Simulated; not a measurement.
# The vacancy V_Li (site 2) in Li5SbO5 (C2/m) at charge −1, part 2 of 2

How does the lattice of Li5SbO5 (C2/m) respond to V_Li (site 2) at charge −1, and which states lie at the filling edge? The model is a cell of 88 host atoms with 1 Li taken out.

Plane-wave PAW DFT, PBEsol; relaxation and single points of a defect supercell at fixed charge in a uniform background.

So far: Set-up; Geometry, PBEsol.

## Step 3: Levels and charges at this geometry

Level of this step: plane-wave PAW DFT, PBEsol; single point of a charged defect supercell on the structure relaxed with PBEsol.

Defect states can disperse in a cell of this size, so the energy is taken again at a 2×2×2 shifted mesh, on the relaxed structure. This run also reports how far each state near the gap is spread.

The sampling is now a 2×2×2 shifted mesh.

qm1.point/input.yaml reads:

```yaml
crystal:
  checkpoint: "../qm1.relax.run"
  host: checkpoint
total_charge: -1
basis:
  ecutwfc: 420
  xc_grid: 2
hamiltonian:
  xc: pbesol
kpoints:
  mp_grid: { grid: [2, 2, 2], shift: [0.5, 0.5, 0.5] }
scf:
  occupations: { method: fermi_dirac, width: 0.01 }
  max_iter: 60
output:
  forces: true
  eigenvalues: true
  charged_corrections:
    epsilon: [3.28, 3.42, 3.24]
    static_epsilon: [[14.06, 0.0, 0.71], [0.0, 11.71, 0.0], [0.71, 0.0, 10.3]]
    defect_position: [0.5, 0.5, 0.75]
  eigenstates: { localisation: true }
  populations: true
  band_densities: [{ bands: [v1, v1] }, { bands: [c1, c1] }]
  write_density: true
  write_potential: true
  volumetric_format: npy
checkpoint:
  read: "../qm1.relax.run"
  write: "../qm1.point.run"
  compress: false
  write_wavefunctions: false
  write_every: 100000
```

Started as:

```sh
> dft run input.yaml --threads 4 --pin off --max-ram 7536MiB --backend cpu --events-out ev --progress --plain --runs-dir out
```

Numbers of over 12 decimals in the logs are rounded to 6 here.

Log:

```text
[...]
crystal.checkpoint: the structure is that of <dir>, a `relax` run, at its step 8: its result, under pbesol at a charge of -1 e; 87 atoms read, 0 with a starting moment; crystal.structure_sha256 for this input is
[...]
Crystal: 87 atoms, lattice volume = 855.080 Å³
Basis set: ecut = 420 eV, 16739 PW (Γ), exchange–correlation on 144×144×160 points (8 copies of the dense FFT grid, shifted against one another)
Bands: 326, of which v1, the nominal top of the filled ones, is band 239 counted from 1 (238 counted from 0)
Symmetry: 1 space group operations
[...]
k-points: 4 of 8 (time reversal used)
[...]
Stability of the state it starts from, as read at its close in the unpolarized treatment: not read negative (Ritz values of 1 − χ₀K, real part plus size of imaginary part, from 1.0 to 1.1, by its mixing steps under no symmetry)
[...]
iter 1 solved again at ethr=1.54e-6 eV; its pass at ethr=3.10e-3 eV (dr2=7.35e-3 eV) is discarded
[...]
SCF iter   7: F=-81672.778253 eV  HF=-81672.778253 eV  |F-HF|=1.98e-8  |Δ(HF+E_count)|=   4.43e-8  Δρ=2.54e-6  dr2=5.52e-8  ethr=2.09e-11  ⟨swp⟩=17.2  Hψ=9841  notcnv=0
SCF 1 converged in 7 iterations: F = -81672.778253 eV  dr2 = 5.52e-8
[...]
SCF converged after 7 iterations
Free energy (F): -81672.778253 eV
[...]
Internal energy: -81672.778253 eV  (E = F + TS)
E sigma→0 (E₀):  -81672.778253 eV
Fermi energy:    6.610499 eV
[...]
--- Forces (eV/Å), atoms counted from 1 ---
  atom   1  Li     0.00959818     0.00095218     0.01135971
  atom   2  Li     0.00013950    -0.00041005     0.00013341
  [... 13 atoms left out ...]
  atom  16  Li     0.00023493    -0.00239661    -0.00730223
  [... 3 atoms left out ...]
  atom  20  O      0.01418739    -0.00163939     0.03593730
  [... 1 atom left out ...]
  atom  22  O      0.01151317    -0.00050262    -0.03124871
  [... 14 atoms left out ...]
  atom  37  Li     0.01488264     0.00027496    -0.00167518
  [... 20 atoms left out ...]
  atom  58  Li    -0.01492220    -0.00069040     0.00134095
  [... 13 atoms left out ...]
  atom  72  Sb    -0.01024851    -0.00409464     0.00563866
  [... 5 atoms left out ...]
  atom  78  Li    -0.00011054     0.00198393     0.00663389
  [... 3 atoms left out ...]
  atom  82  Sb     0.00937407     0.00412512    -0.00259966
  atom  83  O     -0.01206722     0.00103384     0.03116058
  [... 2 atoms left out ...]
  atom  86  O     -0.01376042     0.00264865    -0.03675102
  [... 1 atom left out ...]
  max |Σ_I F_I| component: 2.20e-6 eV/Å
--- Charged-cell corrections in eV (Makov–Payne, q = -1.000 e, ε = [3.280, 3.420, 3.240] of the electrons, [[14.060, 0.000, 0.710], [0.000, 11.710, 0.000], [0.710, 0.000, 10.300]] with the ions) ---
[...]
F Makov-Payne    = n/a  (the rows are of the electrons' constant alone; dft place-levels tells what screens the charge)
[...]
--- Band table (eV) ---
[...]
[... further k-points left out ...]
--- Löwdin populations: 87 sites ---
  site symbol       q [e]
     0     Li      2.2619
     1     Li      2.2485
  [... 13 atoms left out ...]
    15     Li      2.2589
  [... 3 atoms left out ...]
    19      O      7.0689
  [... 1 atom left out ...]
    21      O      7.0742
  [... 14 atoms left out ...]
    36     Li      2.2591
  [... 20 atoms left out ...]
    57     Li      2.2591
  [... 13 atoms left out ...]
    71     Sb     12.8650
  [... 5 atoms left out ...]
    77     Li      2.2589
  [... 3 atoms left out ...]
    81     Sb     12.8649
    82      O      7.0742
  [... 2 atoms left out ...]
    85      O      7.0690
  [... 1 atom left out ...]
  spilling = 0.009592 (of n_electrons = 478.000000)
--- Band densities, each state counted as filled ---
  window                                       electrons  max residual (eV)  cut levels
  bands: [v1, v1]                               2.000000             1.3e-9           0
  bands: [c1, c1]                               2.000000             2.2e-4           0
```

It took 2.2 min on 4 threads of Arm Neoverse V1, shared host; peak memory 5 GiB.

Under PBEsol at a 2×2×2 shifted mesh the largest force component on this structure is 0.04 eV/Å.

From eigenstates.tsv, first k-point; energies on the run's zero. The participation number counts the atoms that a state is spread over, of 87; bands count from 0.

```
spin  band  energy (eV)  occupation  participation  largest share on  share
both   233        4.718        2.00           22.1               O19   0.07
both   234        4.727        2.00           36.9               O10   0.04
both   235        4.750        2.00           22.4               O52   0.07
both   236        4.779        2.00           29.5               O52   0.06
both   237        4.809        2.00           23.5               O41   0.08
both   238        4.991        2.00           12.0               O86   0.12
both   239        8.445        0.00           58.0              Sb50   0.04
both   240        8.781        0.00           53.8              Sb61   0.04
both   241        8.886        0.00           47.9               Sb6   0.05
both   242        9.104        0.00           43.6              Sb17   0.05
both   243        9.959        0.00           24.6              Li24   0.11
```

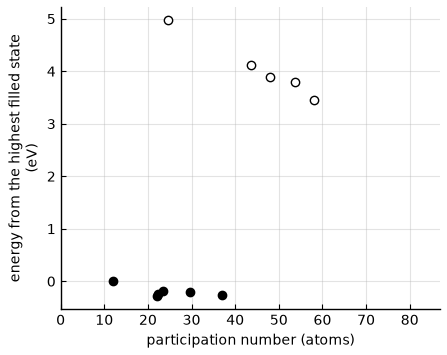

States next to the filling edge at the first k-point: energy against spread. Filled marks are occupied, open marks empty.

Under PBEsol at the first k-point of a 2×2×2 shifted mesh, the highest filled state is spread over 12 of 87 atoms, and the lowest empty one, 3.45 eV above it, is spread over 58 of 87 atoms.

Löwdin populations of the atoms near the centre, and their excess over far atoms of the same element, which can also hold differences between inequivalent host sites (the log counts sites from 0):

```
atom  distance from the centre (Å)  electrons  excess
 O83                          2.06      7.074   0.020
 O22                          2.06      7.074   0.020
 O20                          2.31      7.069   0.015
 O86                          2.31      7.069   0.015
Li78                          2.37      2.259  -0.002
Li16                          2.37      2.259  -0.002
Sb72                          2.89     12.865  -0.024
Sb82                          2.89     12.865  -0.025
```

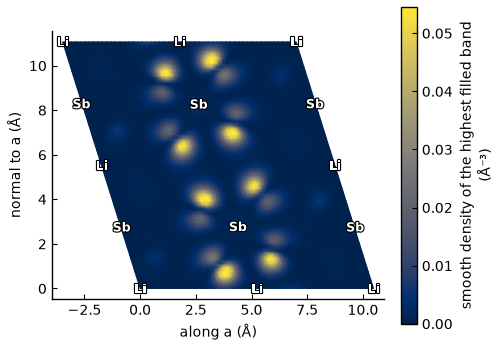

Smooth density of the highest filled band in the ac plane at fractional y = 0.500, through the centre, with atoms of Li and Sb within 0.45 Å of it.

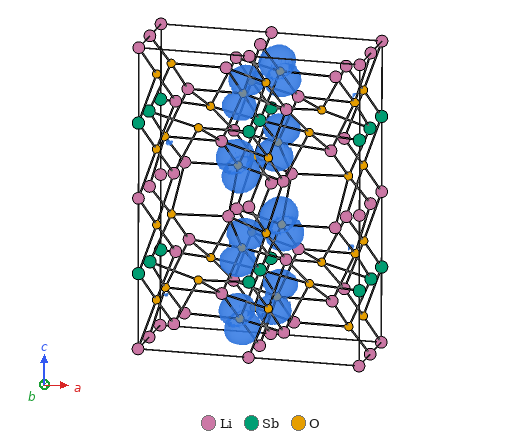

Surface of smooth density of the highest filled band = 0.022 Å⁻³, which holds about 70 % of the integral of its size. Bonds to atoms that aren't drawn are left out.

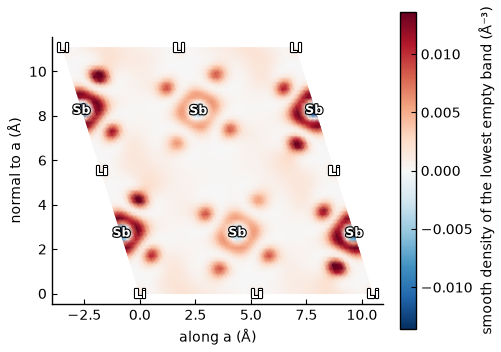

Smooth density of the lowest empty band in the ac plane at fractional y = 0.500, through the centre, with atoms of Li and Sb within 0.45 Å of it.

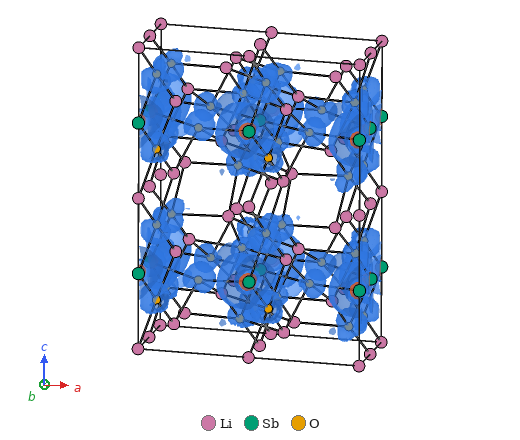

Surfaces of smooth density of the lowest empty band = ±0.0084 Å⁻³, which hold about 50 % of the integral of its size. The two colours are the two signs. Bonds to atoms that aren't drawn are left out.

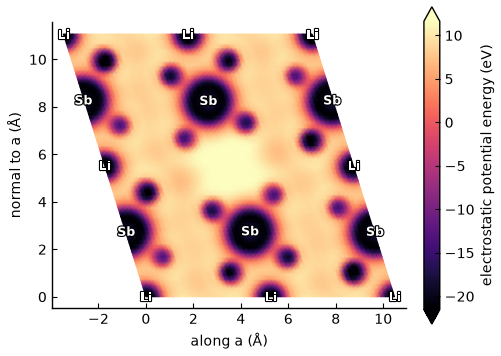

Electrostatic potential energy in the ac plane at fractional y = 0.500, through the centre, with atoms of Li and Sb within 0.45 Å of it. With pseudopotentials it is smooth inside the atoms' cores, unlike the true potential.

From the caveats of place-levels on the PBEsol run of this state at a 2×2×2 shifted mesh, each cut to its opening words:

- charge −1: it parts from the run at its places by a charge that spreads by about 5.3 Å along one vector (1.9 Å or more is wide), by its potential at epsilon [3.28, 3.42, [...]
- charge −1: its displacements don't fall off away from the defect: farther atoms stand 0.098 Å off the host's places

## Step 4: Outcome

* charge: −1
* total moment: none, the run has no spin polarisation
* energy gained in the first finished relaxation of this state as set up: 1.73 eV, from the randomly displaced start
* largest displacement from the ideal sites: 0.30 Å
* atoms nearest to the centre: O 2.06, O 2.06, O 2.31, O 2.31, Li 2.37, Li 2.37 Å
* highest filled state at the first k-point: spread over 12 of 87 atoms
* lowest empty state at the first k-point: 3.45 eV above it, spread over 58 of 87 atoms

**Reading.** At charge −1 the cell relaxes by 1.73 eV from its start (a figure that depends in part on that start) in its first finished relaxation; after the last one (PBEsol) atoms stand up to 0.30 Å from the ideal sites; at the first k-point the highest filled state is spread over 12 of 87 atoms and the lowest empty one lies 3.45 eV above it. place-levels (PBEsol) holds charge −1 at 0 μB, and puts (0/−1) at 0.20 eV above the valence top, with a gap of 3.13 eV. The energy fell by 1.733 eV from the randomly displaced start; against the sites as typed, O74 ends farthest off, by 0.30 Å, once the mean shift is taken out. Against a neutral run at the same places, place-levels reads the difference in charge as wide (5.30 Å where it is widest against the cell, wide from 1.90 Å); the carrier so read can be that of either run. Limits: the images are only 8.1 Å apart; PBEsol makes the gap too small and tends to spread out bound carriers; spin–orbit coupling, which can matter with heavy atoms, is left out.

[Logs are printed without paths, hosts, clocks, repeated set-up lines and the standing remarks that a program may print on its own settings, such as how far it seeks lower states.]

[Hosts, paths, dates, database ids (printed as entryN), source tags and the programs' standing remarks are cut or masked in the printed files.]

[A defect's name tells the site on which it was built; relaxed atoms can leave that site.]

[For some hosts the program warned that the k-mesh of the response run may be too coarse for force constants and the static dielectric constant; such warnings are not shown here.]
